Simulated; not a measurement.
# Mg₂+ (quartet): one geometry, many settings

What do other methods and options give for Mg₂+ (quartet) at this geometry, and how long do they take?

Program: an electronic-structure code, Gaussian basis. Level of theory: the settings change from run to run. These are calculated values, not measurements.

9 further runs of the same task are left out: 1 for a known fault of the program, 3 that didn't finish, 5 set aside as unsound or not needed. Runs told in other sessions of the task aren't counted.

### 1 The geometry

The geometry is a PBE0/def2-TZVP stationary point (not a proven minimum) of the parent state, kept for this charge and spin.

2 atoms, charge 1, spin multiplicity 4.

Atoms are counted from 1 here; the program's logs count them from 0.

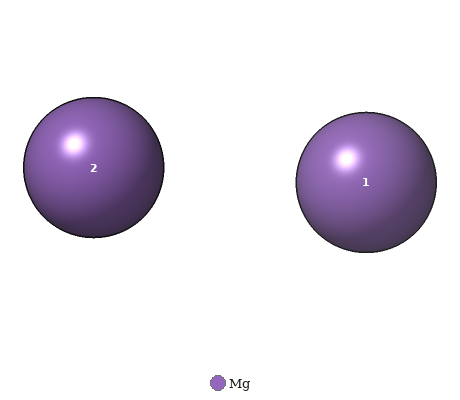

The geometry (magnesium purple); atoms are numbered from 1 in the order of the file.

Coordinates:

```xyz
2

Mg    0.00000    0.00000    0.00000
Mg    0.00000    0.00000    3.04200
```

### 2 CASCI(3,5)/def2-mTZVP

File in.yaml:

```yaml
crystal:
  periodic: [false, false, false]
  atoms:
    - {symbol: Mg, position_ang: [0.000000, 0.000000, 0.000000]}
    - {symbol: Mg, position_ang: [0.000000, 0.000000, 3.042000]}
basis:
  gaussian: {orbitals: def2-mTZVP}
total_charge: 1
magnetization: {spin_polarized: false, initial_magnetization: 3}
correlation: {active_space: {window: {electrons: 3, orbitals: 5}, fixed_orbitals: true, states: [{multiplicity: 4, weights: [1, 1]}]}}
```

Run with:

```console
$ dft run in.yaml --threads 1 --pin off --events-out ev --progress --plain --max-ram 2393MiB
```

The log of the run:

```text
Functional definition: HF
  name "HF"
  cite "Fock, Z. Phys. 61, 126 (1930) doi:10.1007/BF01340294"
  parent pbe
  exchange = exact_x
  correlation = 0
500 factors; integrals over basis functions are off by at most 1.6e-7 eV
mean field evaluation 1: about -10853.3009 eV, gradient 3.2e0 eV
mean field evaluation 2: about -10853.5224 eV, gradient 3.1e0 eV
mean field evaluation 4: about -10853.8429 eV, gradient 3.5e-1 eV
mean field evaluation 8: about -10853.8556 eV, gradient 9.7e-3 eV
mean field -10853.85563385 eV, -398.8718375363 hartree, gradient 3.5e-6 eV, S^2 3.750000; 0 other end points of the search recorded, 0 dependent functions left out
reference -10853.85563385 eV, -398.8718375363 hartree; 13, 10 occupied and 15, 18 virtual orbitals, 500 factors
state -10853.85563385 eV, -398.8718375363 hartree
state -10851.86770679 eV, -398.7987825644 hartree
WARN: the results are in doubt because the space or a class takes a part of the degenerate orbitals at 0.3254 eV
Total energy: -10852.86167032 eV, -398.8353100504 hartree
In doubt: the space or a class takes a part of the degenerate orbitals at 0.3254 eV
```

Wall time 0.18 s (1 thread of Intel Xeon at 2.60GHz, shared host).

From the report: 3 determinants; active occupations (of the averaged states) 1.00, 1.00, 0.50, 0.50, 0.00. Mind the lines of doubt at the end of the log.

### 3 CCSD(T) on ROHF/def2-mTZVP

in.yaml, as its differences from that of step 2:

```diff
@@ -9,2 +9,3 @@
 magnetization: {spin_polarized: false, initial_magnetization: 3}
-correlation: {active_space: {window: {electrons: 3, orbitals: 5}, fixed_orbitals: true, states: [{multiplicity: 4, weights: [1, 1]}]}}
+correlation: {method: ccsd_t, electrons: outside_noble_gas, diis_vectors: 12}
+output: {forces: true}
```

The command is unchanged.

The log of the run, cut to the lines that bear on the results:

```text
Functional definition: HF
  name "HF"
  cite "Fock, Z. Phys. 61, 126 (1930) doi:10.1007/BF01340294"
  parent pbe
[...]
293 factors; integrals over basis functions are off by at most 1.5e-4 eV
[...]
mean field -10853.85562280 eV, -398.8718371305 hartree, gradient 2.6e-6 eV, S^2 3.750000; 1 other end points of the search recorded, 0 dependent functions left out
[...]
determinant -10853.85562280 eV, -398.8718371305 hartree, with singles and doubles -10853.88329601 eV, -398.8728541021 hartree
determinant -10851.99073811 eV, -398.8033038822 hartree, with singles and doubles -10852.22356066 eV, -398.8118599529 hartree
10 core orbitals not correlated: weight in the atoms' cores, before any rotation towards them, 1.000 or more for the frozen orbitals, at most 0.000 for the correlated occupied ones
reference -10853.85562280 eV, -398.8718371305 hartree; 3, 0 occupied and 15, 18 virtual orbitals, 293 factors
second order -0.02195651 eV of doubles, -0.00000001 eV of singles
cycle   1  -0.03291321 eV  change   -1.8e-2 eV  update   9.3e-3
[...]
cycle   9  -0.03778734 eV  change    1.7e-8 eV  update   1.9e-7
perturbative correction -0.00003090 eV, -0.0000011357 hartree
[...]
Total energy: -10853.89344104 eV, -398.8732269251 hartree
Atom 0 at     0.000000     0.000000     0.000000 Å, force    -0.000000    -0.000000    -0.082037 eV/Å
Atom 1 at     0.000000     0.000000     3.042000 Å, force     0.000000     0.000000     0.082037 eV/Å
Dipole moment:    -0.000000    -0.000000    -0.000000 e Å
```

Wall time 0.51 s (1 thread of Intel Xeon at 2.60GHz, shared host).

From the report: correlation -0.0378 eV; T1 0.004; largest double amplitude 0.02.

### 4 CCSD on UHF/6-31G*

File in.yaml:

```yaml
crystal:
  periodic: [false, false, false]
  atoms:
    - {symbol: Mg, position_ang: [0.000000, 0.000000, 0.000000]}
    - {symbol: Mg, position_ang: [0.000000, 0.000000, 3.042000]}
basis:
  gaussian: {orbitals: "6-31G*"}
total_charge: 1
magnetization: {spin_polarized: true, initial_magnetization: 3}
correlation: {method: ccsd, electrons: valence}
```

Same command.

The log of the run, cut to the lines that bear on the results:

```text
Functional definition: HF
  name "HF"
  cite "Fock, Z. Phys. 61, 126 (1930) doi:10.1007/BF01340294"
  parent pbe
[...]
274 factors; integrals over basis functions are off by at most 1.2e-3 eV
[...]
mean field -10854.64659323 eV, -398.9009047575 hartree, gradient 1.6e-6 eV, S^2 3.750080; 11 other end points of the search recorded, 0 dependent functions left out
determinant -10854.64659323 eV, -398.9009047575 hartree, with singles and doubles -10855.13291210 eV, -398.9187766464 hartree
determinant -10854.36876752 eV, -398.8906948508 hartree, with singles and doubles -10855.05481173 eV, -398.9159065106 hartree
determinant -10852.18448090 eV, -398.8104237982 hartree, with singles and doubles -10853.17273501 eV, -398.8467414669 hartree
determinant -10851.91336663 eV, -398.8004605326 hartree, with singles and doubles -10852.71326711 eV, -398.8298563331 hartree
determinant -10851.56860466 eV, -398.7877907638 hartree, with singles and doubles -10852.92167182 eV, -398.8375150648 hartree
determinant -10854.64659323 eV, -398.9009047575 hartree, with singles and doubles -10855.15178247 eV, -398.9194701195 hartree
determinant -10854.36876752 eV, -398.8906948508 hartree, with singles and doubles -10855.06856136 eV, -398.9164118002 hartree
2 core orbitals not correlated: weight in the atoms' cores, before any rotation towards them, 1.000 or more for the frozen orbitals, at most 0.000 for the correlated occupied ones
reference -10854.64659323 eV, -398.9009047575 hartree; 11, 8 occupied and 25, 28 virtual orbitals, 274 factors
second order -0.41719581 eV of doubles, -0.00000000 eV of singles
cycle   1  -0.50518941 eV  change   -1.7e-7 eV  update   1.9e-6
Total energy: -10855.15178264 eV, -398.9194701259 hartree
```

Wall time 3.9 s (1 thread of Intel Xeon at 2.60GHz, shared host).

From the report: ⟨S²⟩ of the determinant 3.750 (pure quartet: 3.75); correlation -0.5052 eV; T1 0.004; largest double amplitude 0.03.

### 5 CISDT/6-31++G**

File in.yaml:

```yaml
crystal:
  periodic: [false, false, false]
  atoms:
    - {symbol: Mg, position_ang: [0.000000, 0.000000, 0.000000]}
    - {symbol: Mg, position_ang: [0.000000, 0.000000, 3.042000]}
basis:
  gaussian: {orbitals: "6-31++G**"}
total_charge: 1
magnetization: {spin_polarized: false, initial_magnetization: 3}
correlation: {active_space: {ras: {orbitals: [0, 3, 33], electrons: 3, max_holes: 3, max_particles: 3}, fixed_orbitals: true}}
```

The command is unchanged.

The log of the run:

```text
Functional definition: HF
  name "HF"
  cite "Fock, Z. Phys. 61, 126 (1930) doi:10.1007/BF01340294"
  parent pbe
  exchange = exact_x
  correlation = 0
352 factors; integrals over basis functions are off by at most 1.1e-3 eV
mean field evaluation 1: about -10853.8322 eV, gradient 4.0e0 eV
mean field evaluation 2: about -10853.9534 eV, gradient 3.8e0 eV
mean field evaluation 4: about -10854.3560 eV, gradient 8.9e-1 eV
mean field evaluation 8: about -10854.3763 eV, gradient 5.3e-4 eV
mean field evaluation 16: about -10854.4113 eV, gradient 3.3e-1 eV
mean field evaluation 32: about -10854.6509 eV, gradient 1.2e-6 eV
mean field evaluation 64: about -10854.3763 eV, gradient 9.6e-3 eV
mean field -10854.65087960 eV, -398.9010622787 hartree, gradient 3.5e-7 eV, S^2 3.750000; 7 other end points of the search recorded, 0 dependent functions left out
reference -10854.65087960 eV, -398.9010622787 hartree; 13, 10 occupied and 33, 36 virtual orbitals, 352 factors
state -10854.82185893 eV, -398.9073456533 hartree
Total energy: -10854.82185893 eV, -398.9073456533 hartree
```

Run time: 1.3 s. Hardware: 1 thread of Intel Xeon at 2.60GHz, shared host.

From the report: 985 determinants.

### 6 HF (ROHF)/aug-cc-pVDZ

File in.yaml:

```yaml
crystal:
  periodic: [false, false, false]
  atoms:
    - {symbol: Mg, position_ang: [0.000000, 0.000000, 0.000000]}
    - {symbol: Mg, position_ang: [0.000000, 0.000000, 3.042000]}
basis:
  gaussian: {orbitals: aug-cc-pVDZ}
total_charge: 1
magnetization: {spin_polarized: false, initial_magnetization: 3}
hamiltonian: {xc: hf}
scf: {lower_state_search: light}
output: {orbitals: {seedname: orbitals}}
```

The command is unchanged.

The log of the run:

```text
Functional definition: HF
  name "HF"
  cite "Fock, Z. Phys. 61, 126 (1930) doi:10.1007/BF01340294"
  parent pbe
  exchange = exact_x
  correlation = 0
526 factors; integrals over basis functions are off by at most 7.2e-4 eV
mean field evaluation 1: about -10854.6768 eV, gradient 3.7e0 eV
mean field evaluation 2: about -10854.6799 eV, gradient 3.7e0 eV
mean field evaluation 4: about -10855.0956 eV, gradient 1.7e-1 eV
mean field evaluation 8: about -10855.0964 eV, gradient 2.2e-5 eV
mean field evaluation 16: about -10855.2875 eV, gradient 2.5e-1 eV
mean field evaluation 32: about -10854.3398 eV, gradient 4.9e0 eV
mean field evaluation 64: about -10855.2746 eV, gradient 1.3e0 eV
mean field -10855.31659494 eV, -398.9255268663 hartree, gradient 6.9e-8 eV, S^2 3.750000; 2 other end points of the search recorded, 0 dependent functions left out
reference -10855.31659494 eV, -398.9255268663 hartree; 13, 10 occupied and 41, 44 virtual orbitals, 526 factors
Total energy: -10855.31659494 eV, -398.9255268663 hartree
```

Run time: 0.81 s. Hardware: 1 thread of Intel Xeon at 2.60GHz, shared host.

### 7 BCCD on UHF/6-31++G**

File in.yaml:

```yaml
crystal:
  periodic: [false, false, false]
  atoms:
    - {symbol: Mg, position_ang: [0.000000, 0.000000, 0.000000]}
    - {symbol: Mg, position_ang: [0.000000, 0.000000, 3.042000]}
basis:
  gaussian: {orbitals: "6-31++G**"}
total_charge: 1
magnetization: {spin_polarized: true, initial_magnetization: 3}
correlation: {method: bccd, electrons: outside_noble_gas}
output: {forces: true}
```

Same command.

The log of the run, cut to the lines that bear on the results:

```text
Functional definition: HF
  name "HF"
  cite "Fock, Z. Phys. 61, 126 (1930) doi:10.1007/BF01340294"
  parent pbe
[...]
352 factors; integrals over basis functions are off by at most 1.1e-3 eV
[...]
mean field -10854.65345007 eV, -398.9011567417 hartree, gradient 4.6e-7 eV, S^2 3.750081; 11 other end points of the search recorded, 0 dependent functions left out
determinant -10854.65345007 eV, -398.9011567417 hartree, with singles and doubles -10854.80605151 eV, -398.9067647411 hartree
determinant -10854.37896033 eV, -398.8910694300 hartree, with singles and doubles -10854.73670243 eV, -398.9042162096 hartree
determinant -10852.18870654 eV, -398.8105790876 hartree, with singles and doubles -10852.83900228 eV, -398.8344770153 hartree
determinant -10851.92639296 eV, -398.8009392415 hartree, with singles and doubles -10852.40974564 eV, -398.8187021249 hartree
[...]
determinant -10854.65345007 eV, -398.9011567417 hartree, with singles and doubles -10854.82340654 eV, -398.9074025267 hartree
determinant -10854.37896033 eV, -398.8910694300 hartree, with singles and doubles -10854.74281783 eV, -398.9044409464 hartree
10 core orbitals not correlated: weight in the atoms' cores, before any rotation towards them, 1.000 or more for the frozen orbitals, at most 0.000 for the correlated occupied ones
reference -10854.65345007 eV, -398.9011567417 hartree; 3, 0 occupied and 33, 36 virtual orbitals, 352 factors
second order -0.09227520 eV of doubles, -0.00000000 eV of singles
cycle   1  -0.16996744 eV  change   -1.1e-5 eV  update   4.9e-4
[...]
cycle   8  -0.16996587 eV  change   -1.3e-8 eV  update   5.4e-8
[...]
Total energy: -10854.82341594 eV, -398.9074028723 hartree
Atom 0 at     0.000000     0.000000     0.000000 Å, force     0.000000    -0.000000    -1.419085 eV/Å
Atom 1 at     0.000000     0.000000     3.042000 Å, force    -0.000000     0.000000     1.419085 eV/Å
Dipole moment:    -0.000000    -0.000000    -0.000000 e Å
```

It took 2.7 s on 1 thread of Intel Xeon at 2.60GHz, shared host.

From the report: ⟨S²⟩ of the determinant 3.750 (pure quartet: 3.75); correlation -0.1700 eV; largest double amplitude 0.03.

### 8 MRCISD+Q(relaxed)(3,8)/def2-SVPD

File in.yaml:

```yaml
crystal:
  periodic: [false, false, false]
  atoms:
    - {symbol: Mg, position_ang: [0.000000, 0.000000, 0.000000]}
    - {symbol: Mg, position_ang: [0.000000, 0.000000, 3.042000]}
basis:
  gaussian: {orbitals: def2-SVPD}
total_charge: 1
magnetization: {spin_polarized: false, initial_magnetization: 3}
correlation: {method: fic_mrcisd_q_relaxed, electrons: outside_noble_gas, active_space: {window: {electrons: 3, orbitals: 8}, states: [{multiplicity: 4, weights: [1, 0.5, 1, 1]}], root: 1}}
```

The command is unchanged.

The log of the run, cut to the lines that bear on the results:

```text
Functional definition: HF
  name "HF"
  cite "Fock, Z. Phys. 61, 126 (1930) doi:10.1007/BF01340294"
  parent pbe
[...]
576 factors; integrals over basis functions are off by at most 1.1e-7 eV
[...]
mean field -10851.30815487 eV, -398.7782194106 hartree, gradient 4.0e-6 eV, S^2 3.750000; 9 other end points of the search recorded, 0 dependent functions left out
reference -10851.30815487 eV, -398.7782194106 hartree; 13, 10 occupied and 29, 32 virtual orbitals, 576 factors
state -10851.31846005 eV, -398.7785981191 hartree
state -10851.29964920 eV, -398.7779068330 hartree
state -10851.29817952 eV, -398.7778528232 hartree
state -10849.47051423 eV, -398.7106873629 hartree
contracted CI cycle   1: correlation 0.00000000 eV, 0.0000000000 hartree, residual 1.64e0 eV
contracted CI cycle   2: correlation -0.18327488 eV, -0.0067352277 hartree, residual 3.08e-1 eV
[...]
contracted CI cycle   2: correlation -0.15037576 eV, -0.0055262073 hartree, residual 3.26e-1 eV
contracted CI cycle   3: correlation -0.15590356 eV, -0.0057293501 hartree, residual 1.77e-1 eV
contracted CI cycle   4: correlation -0.15811615 eV, -0.0058106613 hartree, residual 5.38e-2 eV
contracted CI cycle   5: correlation -0.15831857 eV, -0.0058181000 hartree, residual 1.38e-2 eV
contracted CI cycle   6: correlation -0.15833211 eV, -0.0058185976 hartree, residual 4.59e-3 eV
contracted CI cycle   7: correlation -0.15833349 eV, -0.0058186484 hartree, residual 1.24e-3 eV
contracted CI cycle   8: correlation -0.15833362 eV, -0.0058186532 hartree, residual 4.21e-4 eV
state -10849.47051423 eV, -398.7106873629 hartree; corrected -10849.63101774 eV, -398.7165857578 hartree
an earlier search ended where averaged states of different weights were degenerate, so these states were given the mean of their weights and the orbitals were optimised with it; in the result, neighbours among these states lie up to 1.5e-3 eV apart
Total energy: -10851.46747075 eV, -398.7840741613 hartree
```

Wall time 7.5 s (1 thread of Intel Xeon at 2.60GHz, shared host).

From the report: 7 determinants; active occupations (of the averaged states) 0.99, 0.87, 0.39, 0.34, 0.21, 0.18, 0.01, 0.00.

### 9 MRCISD+Q(relaxed)(3,7)/def2-mTZVP

File in.yaml:

```yaml
crystal:
  periodic: [false, false, false]
  atoms:
    - {symbol: Mg, position_ang: [0.000000, 0.000000, 0.000000]}
    - {symbol: Mg, position_ang: [0.000000, 0.000000, 3.042000]}
basis:
  gaussian: {orbitals: def2-mTZVP}
total_charge: 1
magnetization: {spin_polarized: false, initial_magnetization: 3}
correlation: {method: fic_mrcisd_q_relaxed, electrons: valence, active_space: {window: {electrons: 3, orbitals: 7}, states: [{multiplicity: 4, weights: [1, 0.5, 1]}], root: 2}}
```

Same command.

The log of the run, cut to the lines that bear on the results:

```text
Functional definition: HF
  name "HF"
  cite "Fock, Z. Phys. 61, 126 (1930) doi:10.1007/BF01340294"
  parent pbe
[...]
500 factors; integrals over basis functions are off by at most 1.6e-7 eV
[...]
mean field -10853.85563385 eV, -398.8718375363 hartree, gradient 3.5e-6 eV, S^2 3.750000; 0 other end points of the search recorded, 0 dependent functions left out
reference -10853.85563385 eV, -398.8718375363 hartree; 13, 10 occupied and 15, 18 virtual orbitals, 500 factors
state -10853.84164576 eV, -398.8713234835 hartree
state -10852.15870342 eV, -398.8094764933 hartree
state -10852.15870342 eV, -398.8094764933 hartree
contracted CI cycle   1: correlation 0.00000000 eV, 0.0000000000 hartree, residual 3.18e1 eV
contracted CI cycle   2: correlation -3.91324149 eV, -0.1438089722 hartree, residual 2.80e0 eV
[...]
contracted CI cycle   2: correlation -3.93523052 eV, -0.1446170543 hartree, residual 2.80e0 eV
contracted CI cycle   3: correlation -3.99309422 eV, -0.1467435061 hartree, residual 4.28e-1 eV
contracted CI cycle   4: correlation -3.99426212 eV, -0.1467864256 hartree, residual 5.46e-2 eV
contracted CI cycle   5: correlation -3.99429348 eV, -0.1467875780 hartree, residual 1.26e-2 eV
contracted CI cycle   6: correlation -3.99429528 eV, -0.1467876441 hartree, residual 2.79e-3 eV
contracted CI cycle   7: correlation -3.99429536 eV, -0.1467876471 hartree, residual 6.65e-4 eV
state -10852.15870342 eV, -398.8094764933 hartree; corrected -10856.23341015 eV, -398.9592192039 hartree
state -10852.15870342 eV, -398.8094764933 hartree; corrected -10856.23341015 eV, -398.9592192039 hartree
an earlier search ended where averaged states of different weights were degenerate, so these states were given the mean of their weights and the orbitals were optimised with it
Total energy: -10856.23341015 eV, -398.9592192039 hartree
```

Wall time 4.8 s (1 thread of Intel Xeon at 2.60GHz, shared host).

From the report: 5 determinants; active occupations (of the averaged states) 1.00, 0.98, 0.42, 0.29, 0.29, 0.01, 0.01.

### 10 CASSCF(3,6)/def2-SVP

File in.yaml:

```yaml
crystal:
  periodic: [false, false, false]
  atoms:
    - {symbol: Mg, position_ang: [0.000000, 0.000000, 0.000000]}
    - {symbol: Mg, position_ang: [0.000000, 0.000000, 3.042000]}
basis:
  gaussian: {orbitals: def2-SVP}
total_charge: 1
magnetization: {spin_polarized: false, initial_magnetization: 3}
hamiltonian: {pseudopotentials: {relativity: scalar}}
correlation: {active_space: {window: {electrons: 3, orbitals: 6}}}
output: {forces: true}
```

Same command.

The log of the run, cut to the lines that bear on the results:

```text
Functional definition: HF
  name "HF"
  cite "Fock, Z. Phys. 61, 126 (1930) doi:10.1007/BF01340294"
  parent pbe
[...]
288 factors; integrals over basis functions are off by at most 7.1e-4 eV
[...]
mean field -10866.55599812 eV, -399.3385673146 hartree, gradient 9.2e-11 eV, S^2 3.750000; 7 other end points of the search recorded, 0 dependent functions left out
reference -10866.55599812 eV, -399.3385673146 hartree; 13, 10 occupied and 23, 26 virtual orbitals, 288 factors
state -10866.61852513 eV, -399.3408651399 hartree
the orbitals are reached from a further start. From the first start the search ends at -10866.60915721 eV, -399.3405208752 hartree
[...]
Total energy: -10866.61852513 eV, -399.3408651399 hartree
Relativity: scalar
Atom 0 at     0.000000     0.000000     0.000000 Å, force     0.000000    -0.000000    -0.540911 eV/Å
Atom 1 at     0.000000     0.000000     3.042000 Å, force    -0.000000     0.000000     0.540911 eV/Å
Dipole moment:     0.000000    -0.000000    -0.000000 e Å
```

Run time: 3.6 s. Hardware: 1 thread of Intel Xeon at 2.60GHz, shared host.

From the report: 20 determinants; active occupations 1.00, 0.97, 0.97, 0.03, 0.03, 0.00.

### 11 All runs side by side

 † marks a result that the program doubts.

```
                                                           level         correlated  functions  energy (eV)    time
                CASCI(3,5)/def2-mTZVP (mean of several states) †                            28  -10852.8617  0.18 s
                                      CCSD(T) on ROHF/def2-mTZVP  outside noble gas         28  -10853.8934  0.51 s
                                              CCSD on UHF/6-31G*            valence         38  -10855.1518   3.9 s
                                                 CISDT/6-31++G**  outside noble gas         46  -10854.8219   1.3 s
                                           HF (ROHF)/aug-cc-pVDZ                            54  -10855.3166  0.81 s
                                           BCCD on UHF/6-31++G**  outside noble gas         46  -10854.8234   2.7 s
 MRCISD+Q(relaxed)(3,8)/def2-SVPD (excited root 1 of an average)  outside noble gas         42  -10851.4675   7.5 s
MRCISD+Q(relaxed)(3,7)/def2-mTZVP (excited root 2 of an average)            valence         28  -10856.2334   4.8 s
                           CASSCF(3,6)/def2-SVP (relativity set)                            36  -10866.6185   3.6 s
```

### 12 Results

| quantity | value |
| --- | --- |
| runs | 9 |
| quickest | CASCI(3,5)/def2-mTZVP (mean of several states) †, 0.18 s |
| slowest | MRCISD+Q(relaxed)(3,8)/def2-SVPD (excited root 1 of an average), 7.5 s |

In words: Total energies in different bases, with other cores or another treatment of relativity can't be set against each other. MRCISD+Q(relaxed)(3,8)/def2-SVPD (excited root 1 of an average) took 42 times as long as CASCI(3,5)/def2-mTZVP (mean of several states) †; the jobs differ in more than the method.
